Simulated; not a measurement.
# BGeH4+ (triplet): one geometry, many settings

What do other methods and options give for BGeH4+ (triplet) at this geometry, and how long do they take?

Method: the settings change from run to run; program: unnamed code, Gaussian basis.

23 further runs of the same task are left out: 6 that didn't finish, 17 set aside as unsound or not needed. Runs told in other sessions of the task aren't counted.

## (1) The system

The geometry is a PBE0/def2-TZVP stationary point (not a proven minimum) of the parent state, kept for this charge and spin. No spin-orbit coupling is included. The filled d shell of Ge may be among the frozen orbitals whatever the setting's name suggests.

6 atoms, charge 1, spin multiplicity 3.

Atoms are counted from 1 here; the program's logs count them from 0.

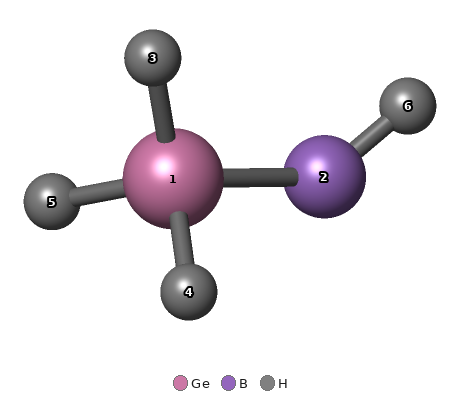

The geometry (germanium pink, boron purple, hydrogen grey); atoms are numbered from 1 in the order of the file.

Coordinates:

| atom | x (Å) | y (Å) | z (Å) |
| --- | --- | --- | --- |
| Ge1 | 0.0000 | 0.0147 | 0.2659 |
| B2 | 0.0000 | -0.1536 | -1.7625 |
| H3 | 0.0000 | 1.4503 | 0.8330 |
| H4 | 1.2427 | -0.7130 | 0.8099 |
| H5 | -1.2427 | -0.7130 | 0.8099 |
| H6 | 0.0000 | 0.5661 | -2.7120 |

## (2) MP2 on ROHF/cc-pVDZ

Input file in.yaml:

```yaml
crystal:
  periodic: [false, false, false]
  atoms:
    - {symbol: Ge, position_ang: [0.000000, 0.014664, 0.265904]}
    - {symbol: B, position_ang: [0.000000, -0.153562, -1.762462]}
    - {symbol: H, position_ang: [0.000000, 1.450275, 0.833026]}
    - {symbol: H, position_ang: [1.242710, -0.713048, 0.809866]}
    - {symbol: H, position_ang: [-1.242710, -0.713048, 0.809866]}
    - {symbol: H, position_ang: [0.000000, 0.566075, -2.711984]}
basis:
  gaussian: {orbitals: cc-pVDZ}
total_charge: 1
magnetization: {spin_polarized: false, initial_magnetization: 2}
correlation: {method: mp2, electrons: outside_noble_gas}
scf: {lower_state_search: off}
```

On the command line:

```sh
$ dft run in.yaml --threads 1 --pin off --events-out ev --progress --plain --max-ram 2393MiB
```

What it wrote:

```text
Functional definition: HF
  name "HF"
  cite "Fock, Z. Phys. 61, 126 (1930) doi:10.1007/BF01340294"
  parent pbe
  exchange = exact_x
  correlation = 0
these checks for a lower state are left out or cut short: stability, starts, cluster_reference, orbital_swaps, neighbouring_geometries, increment
632 factors; integrals over basis functions are off by at most 8.2e-4 eV
mean field evaluation 1: about -57192.8650 eV, gradient 1.1e1 eV
mean field evaluation 2: about -57192.8946 eV, gradient 1.1e1 eV
mean field evaluation 4: about -57194.4216 eV, gradient 1.9e0 eV
mean field evaluation 8: about -57194.5124 eV, gradient 3.4e-1 eV
mean field -57194.51517332 eV, -2101.8596647846 hartree, gradient 4.1e-6 eV, S^2 2.000000; 0 other end points of the search recorded, 0 dependent functions left out
15 core orbitals not correlated: weight in the atoms' cores, before any rotation towards them, 0.999 or more for the frozen orbitals, at most 0.000 for the correlated occupied ones
reference -57194.51517332 eV, -2101.8596647846 hartree; 6, 4 occupied and 40, 42 virtual orbitals, 632 factors
second order -3.73721681 eV of doubles, -0.05565157 eV of singles
Total energy: -57198.30804169 eV, -2101.9990501266 hartree
Checks for a lower state left out: stability, starts, cluster_reference, orbital_swaps, neighbouring_geometries, increment
```

Run time: 0.72 s. Hardware: 1 thread of Arm Neoverse V1, shared host.

## (3) NEVPT4(SD)(4,7)/STO-3G

Edit in.yaml of step 2 so:

```diff
@@ -10,6 +10,5 @@
 basis:
-  gaussian: {orbitals: cc-pVDZ}
+  gaussian: {orbitals: STO-3G, fitting: {mean_field: def2-universal-jkfit}}
 total_charge: 1
 magnetization: {spin_polarized: false, initial_magnetization: 2}
-correlation: {method: mp2, electrons: outside_noble_gas}
-scf: {lower_state_search: off}
+correlation: {method: fic_nevpt4_sd, electrons: outside_noble_gas, active_space: {window: {electrons: 4, orbitals: 7}, states: [{multiplicity: 3, weights: [1, 1]}]}}
```

Same command.

What it wrote:

```text
Functional definition: HF
  name "HF"
  cite "Fock, Z. Phys. 61, 126 (1930) doi:10.1007/BF01340294"
  parent pbe
  exchange = exact_x
  correlation = 0
413 factors; integrals over basis functions are off by at most 1.6e-2 eV
mean field evaluation 1: about -56544.4849 eV, gradient 9.4e0 eV
mean field evaluation 2: about -56545.6463 eV, gradient 3.1e0 eV
mean field evaluation 4: about -56545.8327 eV, gradient 4.0e-1 eV
mean field evaluation 8: about -56542.8413 eV, gradient 1.6e1 eV
mean field evaluation 16: about -56545.8360 eV, gradient 5.1e-1 eV
mean field evaluation 32: about -56545.7658 eV, gradient 7.5e-1 eV
mean field -56545.83818841 eV, -2078.0212252783 hartree, gradient 2.2e-6 eV, S^2 2.000000; 7 other end points of the search recorded, 0 dependent functions left out
reference -56545.83818841 eV, -2078.0212252783 hartree; 21, 19 occupied and 6, 8 virtual orbitals, 413 factors
state -56546.52167045 eV, -2078.0463427799 hartree
state -56545.65169367 eV, -2078.0143717229 hartree
state -56546.52167045 eV, -2078.0463427799 hartree; corrected -56548.08613212 eV, -2078.1038356859 hartree
state -56545.65169367 eV, -2078.0143717229 hartree; corrected -56547.22592962 eV, -2078.0722238272 hartree
state -56546.27169009 eV, -2078.0371561713 hartree
state -56545.41348864 eV, -2078.0056178497 hartree
state -56546.27169009 eV, -2078.0371561713 hartree; corrected -56548.05633485 eV, -2078.1027406565 hartree
state -56545.41348864 eV, -2078.0056178497 hartree; corrected -56547.20789062 eV, -2078.0715609061 hartree
state -56546.52167045 eV, -2078.0463427799 hartree; corrected -56548.08613212 eV, -2078.1038356859 hartree
state -56545.65169367 eV, -2078.0143717229 hartree; corrected -56547.22592962 eV, -2078.0722238272 hartree
state -56546.34379891 eV, -2078.0398061215 hartree
state -56545.45154165 eV, -2078.0070162718 hartree
state -56546.34379891 eV, -2078.0398061215 hartree; corrected -56548.06889585 eV, -2078.1032022646 hartree
state -56545.45154165 eV, -2078.0070162718 hartree; corrected -56547.21381070 eV, -2078.0717784650 hartree
state -56546.52167045 eV, -2078.0463427799 hartree; corrected -56548.08613212 eV, -2078.1038356859 hartree
state -56545.65169367 eV, -2078.0143717229 hartree; corrected -56547.22592962 eV, -2078.0722238272 hartree
2 active orbitals were swapped for others, from the solution at -56545.84253171 eV, -2078.0213848915 hartree to that at -56546.08649376 eV, -2078.0303503316 hartree; typed "places" are swapped only where nearly empty or full, and so, without "given_window_search", are "orbital_numbers", "shells" and a window whose orbitals a file names under [Active]
Total energy: -56547.65603087 eV, -2078.0880297566 hartree
```

Wall time 7.5 s (1 thread of Arm Neoverse V1, shared host).

From the report: 221 determinants; active occupations (of the averaged states) 1.96, 1.00, 0.51, 0.51, 0.02, 0.00, 0.00.

## (4) HF (ROHF)/6-31G

Edit in.yaml of step 3 so:

```diff
@@ -10,5 +10,6 @@
 basis:
-  gaussian: {orbitals: STO-3G, fitting: {mean_field: def2-universal-jkfit}}
+  gaussian: {orbitals: 6-31G}
 total_charge: 1
 magnetization: {spin_polarized: false, initial_magnetization: 2}
-correlation: {method: fic_nevpt4_sd, electrons: outside_noble_gas, active_space: {window: {electrons: 4, orbitals: 7}, states: [{multiplicity: 3, weights: [1, 1]}]}}
+hamiltonian: {xc: hf}
+output: {forces: true, orbitals: {seedname: orbitals}}
```

The command is unchanged.

What it wrote:

```text
Functional definition: HF
  name "HF"
  cite "Fock, Z. Phys. 61, 126 (1930) doi:10.1007/BF01340294"
  parent pbe
  exchange = exact_x
  correlation = 0
504 factors; integrals over basis functions are off by at most 4.0e-4 eV
mean field evaluation 1: about -57183.8912 eV, gradient 1.1e1 eV
mean field evaluation 2: about -57183.8933 eV, gradient 1.1e1 eV
mean field evaluation 4: about -57185.3114 eV, gradient 1.8e0 eV
mean field evaluation 8: about -57185.3708 eV, gradient 1.2e-1 eV
mean field evaluation 16: about -57185.0502 eV, gradient 1.0e0 eV
mean field evaluation 32: about -57184.5982 eV, gradient 3.3e-1 eV
mean field evaluation 64: about -57185.3080 eV, gradient 2.0e0 eV
mean field -57185.37108768 eV, -2101.5236258354 hartree, gradient 1.3e-5 eV, S^2 2.000000; 3 other end points of the search recorded, 0 dependent functions left out
the calculation of the forces begins
reference -57185.37108768 eV, -2101.5236258354 hartree; 21, 19 occupied and 25, 27 virtual orbitals, 504 factors
Total energy: -57185.37108768 eV, -2101.5236258354 hartree
Atom 0 at     0.000000     0.014664     0.265904 Å, force     0.000000     1.424332     5.819307 eV/Å
Atom 1 at     0.000000    -0.153562    -1.762462 Å, force     0.000000    -1.762895    -3.705403 eV/Å
Atom 2 at     0.000000     1.450275     0.833026 Å, force    -0.000000    -0.083909    -0.686350 eV/Å
Atom 3 at     1.242710    -0.713048     0.809866 Å, force     0.235029    -0.111795    -1.028767 eV/Å
Atom 4 at    -1.242710    -0.713048     0.809866 Å, force    -0.235029    -0.111795    -1.028767 eV/Å
Atom 5 at     0.000000     0.566075    -2.711984 Å, force     0.000000     0.646063     0.629980 eV/Å
Dipole moment:     0.000000     0.015405    -0.630760 e Å
```

Run time: 1.4 s. Hardware: 1 thread of Arm Neoverse V1, shared host.

## (5) CCSD(T) on UHF/6-31G*

Edit in.yaml of step 4 so:

```diff
@@ -10,6 +10,5 @@
 basis:
-  gaussian: {orbitals: 6-31G}
+  gaussian: {orbitals: "6-31G*"}
 total_charge: 1
-magnetization: {spin_polarized: false, initial_magnetization: 2}
-hamiltonian: {xc: hf}
-output: {forces: true, orbitals: {seedname: orbitals}}
+magnetization: {spin_polarized: true, initial_magnetization: 2}
+correlation: {method: ccsd_t, electrons: outside_noble_gas}
```

Same command.

What it wrote:

```text
Functional definition: HF
  name "HF"
  cite "Fock, Z. Phys. 61, 126 (1930) doi:10.1007/BF01340294"
  parent pbe
  exchange = exact_x
  correlation = 0
577 factors; integrals over basis functions are off by at most 6.9e-4 eV
mean field evaluation 1: about -57185.7020 eV, gradient 1.0e1 eV
mean field evaluation 2: about -57185.7312 eV, gradient 1.0e1 eV
mean field evaluation 4: about -57187.3665 eV, gradient 2.4e0 eV
mean field evaluation 8: about -57187.4898 eV, gradient 3.3e-1 eV
mean field evaluation 16: about -57187.4966 eV, gradient 1.9e-6 eV
mean field evaluation 32: about -57186.6450 eV, gradient 2.8e-1 eV
mean field evaluation 64: about -57186.8072 eV, gradient 6.3e-1 eV
mean field evaluation 96: about -57186.6450 eV, gradient 2.8e-1 eV
mean field evaluation 128: about -57187.4958 eV, gradient 1.8e-1 eV
mean field evaluation 160: about -57186.6480 eV, gradient 3.3e-1 eV
mean field evaluation 192: about -57186.6503 eV, gradient 2.1e-1 eV
mean field evaluation 224: about -57186.6483 eV, gradient 1.9e-1 eV
mean field evaluation 256: about -57186.1532 eV, gradient 3.6e0 eV
mean field evaluation 288: about -57185.4160 eV, gradient 5.0e0 eV
mean field evaluation 320: about -57186.7204 eV, gradient 6.6e-1 eV
mean field evaluation 352: about -57186.6268 eV, gradient 1.2e0 eV
mean field evaluation 384: about -57186.6474 eV, gradient 1.8e-1 eV
mean field evaluation 416: about -57186.6483 eV, gradient 1.9e-1 eV
mean field evaluation 448: about -57185.8375 eV, gradient 4.6e-3 eV
mean field evaluation 480: about -57186.4659 eV, gradient 7.8e0 eV
mean field evaluation 512: about -57186.6440 eV, gradient 4.7e-2 eV
mean field evaluation 544: about -57186.1541 eV, gradient 9.5e0 eV
mean field -57187.49661598 eV, -2101.6017375598 hartree, gradient 1.9e-6 eV, S^2 2.011120; 15 other end points of the search recorded, 0 dependent functions left out
determinant -57187.49661598 eV, -2101.6017375598 hartree, with singles and doubles -57191.61162311 eV, -2101.7529612827 hartree
determinant -57186.74416988 eV, -2101.5740856757 hartree, with singles and doubles -57190.91221037 eV, -2101.7272583386 hartree
determinant -57186.38794315 eV, -2101.5609945848 hartree, with singles and doubles -57190.60744344 eV, -2101.7160583604 hartree
determinant -57185.83748567 eV, -2101.5407656454 hartree, with singles and doubles -57190.13441145 eV, -2101.6986747552 hartree
determinant -57185.46947263 eV, -2101.5272414158 hartree, with singles and doubles -57189.68178116 eV, -2101.6820408990 hartree
15 core orbitals not correlated: weight in the atoms' cores, before any rotation towards them, 0.999 or more for the frozen orbitals, at most 0.000 for the correlated occupied ones
reference -57187.49661598 eV, -2101.6017375598 hartree; 6, 4 occupied and 37, 39 virtual orbitals, 577 factors
second order -3.10344524 eV of doubles, -0.00000000 eV of singles
cycle   1  -4.11119262 eV  change   -1.1e-1 eV  update   1.7e-2
cycle   2  -4.12344105 eV  change   -1.2e-2 eV  update   7.1e-3
cycle   3  -4.12910455 eV  change   -5.7e-3 eV  update   4.4e-3
cycle   4  -4.13324111 eV  change   -4.1e-3 eV  update   3.5e-3
cycle   5  -4.13554247 eV  change   -2.3e-3 eV  update   2.6e-3
cycle   6  -4.13582822 eV  change   -2.9e-4 eV  update   1.6e-3
cycle   7  -4.13551480 eV  change    3.1e-4 eV  update   8.4e-4
cycle   8  -4.13531853 eV  change    2.0e-4 eV  update   3.4e-4
cycle   9  -4.13527697 eV  change    4.2e-5 eV  update   1.4e-4
cycle  10  -4.13528648 eV  change   -9.5e-6 eV  update   6.6e-5
cycle  11  -4.13528620 eV  change    2.8e-7 eV  update   2.7e-5
cycle  12  -4.13528684 eV  change   -6.4e-7 eV  update   1.1e-5
perturbative correction -0.11302203 eV, -0.0041534831 hartree
Total energy: -57191.74492485 eV, -2101.7578600313 hartree
```

Wall time 17 s (1 thread of Arm Neoverse V1, shared host).

From the report: ⟨S²⟩ of the determinant 2.011 (pure triplet: 2.00); correlation -4.2483 eV; T1 0.035; largest double amplitude 0.04.

## (6) CCSD on ROHF/cc-pVDZ

Edit in.yaml of step 5 so:

```diff
@@ -10,5 +10,5 @@
 basis:
-  gaussian: {orbitals: "6-31G*"}
+  gaussian: {orbitals: cc-pVDZ}
 total_charge: 1
-magnetization: {spin_polarized: true, initial_magnetization: 2}
-correlation: {method: ccsd_t, electrons: outside_noble_gas}
+magnetization: {spin_polarized: false, initial_magnetization: 2}
+correlation: {method: ccsd, electrons: outside_noble_gas}
```

Launched as before.

What it wrote:

```text
Functional definition: HF
  name "HF"
  cite "Fock, Z. Phys. 61, 126 (1930) doi:10.1007/BF01340294"
  parent pbe
  exchange = exact_x
  correlation = 0
632 factors; integrals over basis functions are off by at most 8.2e-4 eV
mean field evaluation 1: about -57192.8650 eV, gradient 1.1e1 eV
mean field evaluation 2: about -57192.8946 eV, gradient 1.1e1 eV
mean field evaluation 4: about -57194.4216 eV, gradient 1.9e0 eV
mean field evaluation 8: about -57194.5124 eV, gradient 3.4e-1 eV
mean field evaluation 16: about -57194.1442 eV, gradient 4.3e0 eV
mean field evaluation 32: about -57193.7390 eV, gradient 1.0e-1 eV
mean field evaluation 64: about -57193.1866 eV, gradient 1.2e-6 eV
mean field evaluation 96: about -57193.5869 eV, gradient 2.3e0 eV
mean field evaluation 128: about -57194.5139 eV, gradient 9.9e-2 eV
mean field evaluation 160: about -57193.1866 eV, gradient 3.7e-3 eV
mean field evaluation 192: about -57192.3175 eV, gradient 3.2e0 eV
mean field evaluation 224: about -57193.7412 eV, gradient 3.6e-2 eV
mean field evaluation 256: about -57193.1866 eV, gradient 6.0e-3 eV
mean field evaluation 288: about -57192.4492 eV, gradient 1.9e-3 eV
mean field evaluation 320: about -57193.7384 eV, gradient 2.5e-1 eV
mean field evaluation 352: about -57192.4408 eV, gradient 3.7e-1 eV
mean field evaluation 384: about -57193.1866 eV, gradient 7.0e-4 eV
mean field evaluation 416: about -57194.0081 eV, gradient 6.5e0 eV
mean field evaluation 448: about -57193.6460 eV, gradient 1.3e0 eV
mean field evaluation 480: about -57192.3661 eV, gradient 2.0e0 eV
mean field evaluation 512: about -57181.6341 eV, gradient 2.6e1 eV
mean field evaluation 544: about -57193.6730 eV, gradient 2.8e-4 eV
mean field -57194.51517332 eV, -2101.8596647846 hartree, gradient 4.1e-6 eV, S^2 2.000000; 16 other end points of the search recorded, 0 dependent functions left out
mean field evaluation 576: about -57194.3233 eV, gradient 1.4e0 eV
mean field evaluation 608: about -57193.9463 eV, gradient 5.9e-1 eV
determinant -57194.51517332 eV, -2101.8596647846 hartree, with singles and doubles -57199.45144081 eV, -2102.0410692692 hartree
determinant -57193.74125638 eV, -2101.8312238616 hartree, with singles and doubles -57198.77492713 eV, -2102.0162078499 hartree
determinant -57193.73908180 eV, -2101.8311439474 hartree, with singles and doubles -57198.59573935 eV, -2102.0096228202 hartree
determinant -57193.67299312 eV, -2101.8287152331 hartree, with singles and doubles -57198.75563024 eV, -2102.0154987023 hartree
determinant -57193.18659963 eV, -2101.8108406023 hartree, with singles and doubles -57198.42763133 eV, -2102.0034449646 hartree
determinant -57192.57505479 eV, -2101.7883667437 hartree, with singles and doubles -57197.95868786 eV, -2101.9862116099 hartree
determinant -57192.44917426 eV, -2101.7837407197 hartree, with singles and doubles -57197.52520365 eV, -2101.9702813591 hartree
determinant -57192.39424522 eV, -2101.7817221146 hartree, with singles and doubles -57197.58283797 eV, -2101.9723993812 hartree
15 core orbitals not correlated: weight in the atoms' cores, before any rotation towards them, 0.999 or more for the frozen orbitals, at most 0.000 for the correlated occupied ones
reference -57194.51517332 eV, -2101.8596647846 hartree; 6, 4 occupied and 40, 42 virtual orbitals, 632 factors
second order -3.73721681 eV of doubles, -0.05565157 eV of singles
cycle   1  -4.93689546 eV  change   -6.3e-4 eV  update   4.9e-3
cycle   2  -4.93969945 eV  change   -2.8e-3 eV  update   4.5e-3
cycle   3  -4.94100316 eV  change   -1.3e-3 eV  update   2.8e-3
cycle   4  -4.94081427 eV  change    1.9e-4 eV  update   1.5e-3
cycle   5  -4.94248818 eV  change   -1.7e-3 eV  update   5.1e-4
cycle   6  -4.94329629 eV  change   -8.1e-4 eV  update   2.1e-4
cycle   7  -4.94330896 eV  change   -1.3e-5 eV  update   9.4e-5
cycle   8  -4.94318084 eV  change    1.3e-4 eV  update   4.2e-5
cycle   9  -4.94313646 eV  change    4.4e-5 eV  update   1.7e-5
cycle  10  -4.94313574 eV  change    7.2e-7 eV  update   7.5e-6
Total energy: -57199.45830906 eV, -2102.0413216726 hartree
```

Wall time 16 s (1 thread of Arm Neoverse V1, shared host).

From the report: correlation -4.9431 eV; T1 0.040; largest double amplitude 0.04.

## (7) CASCI(2,8)/STO-3G

Edit in.yaml of step 6 so:

```diff
@@ -10,5 +10,5 @@
 basis:
-  gaussian: {orbitals: cc-pVDZ}
+  gaussian: {orbitals: STO-3G, point_charges: [{charge: 0.50, position_ang: [5.352, -0.735, 0.795]}]}
 total_charge: 1
 magnetization: {spin_polarized: false, initial_magnetization: 2}
-correlation: {method: ccsd, electrons: outside_noble_gas}
+correlation: {active_space: {window: {electrons: 2, orbitals: 8}, fixed_orbitals: true}}
```

Same command.

What it wrote:

```text
Functional definition: HF
  name "HF"
  cite "Fock, Z. Phys. 61, 126 (1930) doi:10.1007/BF01340294"
  parent pbe
  exchange = exact_x
  correlation = 0
294 factors; integrals over basis functions are off by at most 4.1e-5 eV
mean field evaluation 1: about -56543.1908 eV, gradient 9.5e0 eV
mean field evaluation 2: about -56543.1925 eV, gradient 9.4e0 eV
mean field evaluation 4: about -56544.5182 eV, gradient 1.1e0 eV
mean field evaluation 8: about -56544.5473 eV, gradient 4.0e-2 eV
mean field evaluation 16: about -56544.1002 eV, gradient 1.4e0 eV
mean field evaluation 32: about -56544.5476 eV, gradient 7.4e-2 eV
mean field -56544.54728783 eV, -2077.9737855570 hartree, gradient 2.4e-6 eV, S^2 2.000000; 5 other end points of the search recorded, 0 dependent functions left out
reference -56544.54728783 eV, -2077.9737855570 hartree; 21, 19 occupied and 6, 8 virtual orbitals, 294 factors
state -56544.55724099 eV, -2077.9741513289 hartree
Total energy: -56544.55724099 eV, -2077.9741513289 hartree
```

Wall time 0.36 s (1 thread of Arm Neoverse V1, shared host).

From the report: 64 determinants; active occupations 1.00, 1.00, 0.00, 0.00, 0.00, 0.00, 0.00, 0.00.

## (8) HF (ROHF)/cc-pVDZ

Edit in.yaml of step 7 so:

```diff
@@ -10,5 +10,7 @@
 basis:
-  gaussian: {orbitals: STO-3G, point_charges: [{charge: 0.50, position_ang: [5.352, -0.735, 0.795]}]}
+  gaussian: {orbitals: cc-pVDZ}
 total_charge: 1
 magnetization: {spin_polarized: false, initial_magnetization: 2}
-correlation: {active_space: {window: {electrons: 2, orbitals: 8}, fixed_orbitals: true}}
+hamiltonian: {xc: hf}
+scf: {lower_state_search: light}
+output: {orbitals: {seedname: orbitals}}
```

The command is unchanged.

What it wrote:

```text
Functional definition: HF
  name "HF"
  cite "Fock, Z. Phys. 61, 126 (1930) doi:10.1007/BF01340294"
  parent pbe
  exchange = exact_x
  correlation = 0
632 factors; integrals over basis functions are off by at most 8.2e-4 eV
mean field evaluation 1: about -57192.8650 eV, gradient 1.1e1 eV
mean field evaluation 2: about -57192.8946 eV, gradient 1.1e1 eV
mean field evaluation 4: about -57194.4216 eV, gradient 1.9e0 eV
mean field evaluation 8: about -57194.5124 eV, gradient 3.4e-1 eV
mean field evaluation 16: about -57191.2595 eV, gradient 2.0e1 eV
mean field evaluation 32: about -57193.7164 eV, gradient 1.6e0 eV
mean field evaluation 64: about -57193.7007 eV, gradient 8.8e-1 eV
mean field -57194.51517332 eV, -2101.8596647846 hartree, gradient 1.1e-5 eV, S^2 2.000000; 2 other end points of the search recorded, 0 dependent functions left out
reference -57194.51517332 eV, -2101.8596647846 hartree; 21, 19 occupied and 40, 42 virtual orbitals, 632 factors
Total energy: -57194.51517332 eV, -2101.8596647846 hartree
```

Run time: 1.7 s. Hardware: 1 thread of Arm Neoverse V1, shared host.

(Continued in part 2 of 2.)
